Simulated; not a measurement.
# Second-order quadrupolar lines: ¹⁷O in Li₂CO₃

Li₂CO₃ (space group P6₃/mcm, No. 193). The field gradients at the nuclei come from a PBEsol calculation by the program. ¹⁷O has spin 5/2. Drawn is its central transition under fast spinning, to second order in the quadrupolar coupling, with 4.4 ppm of broadening; dotted lines mark the isotropic shift.

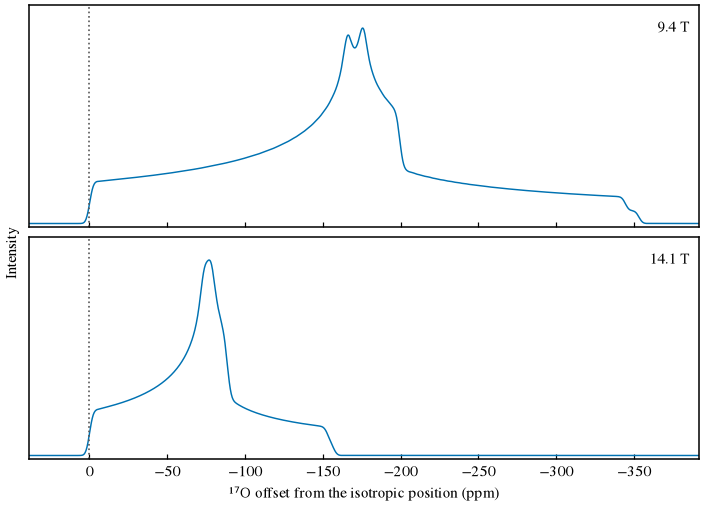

| site | neighbours | atoms in the computed cell | C_Q (MHz) | η |
| --- | --- | --- | --- | --- |
| O | one C and four Li at 1.29 to 2.04 Å | 6 | 7.77 | 0.94 |

The steps and horns of the line aren't separate sites; they belong to crystallites turned differently against the field. The second-order effect pulls the line to the right of its isotropic position, the centre of gravity of O by 159.5 ppm at 9.4 T and by 70.9 ppm at 14.1 T. In ppm it falls with the square of the field, so the width shrinks by the same factor, 2.2. NMR of Li₂CO₃ has been measured on another structure (C2/c).

The run (SCF and fields at the nuclei, PBEsol, Li2CO3, 12 atoms, k-mesh 5×5×4, cutoff 420 eV) took 1.4 s on 4 threads of Arm Neoverse V1, shared host.
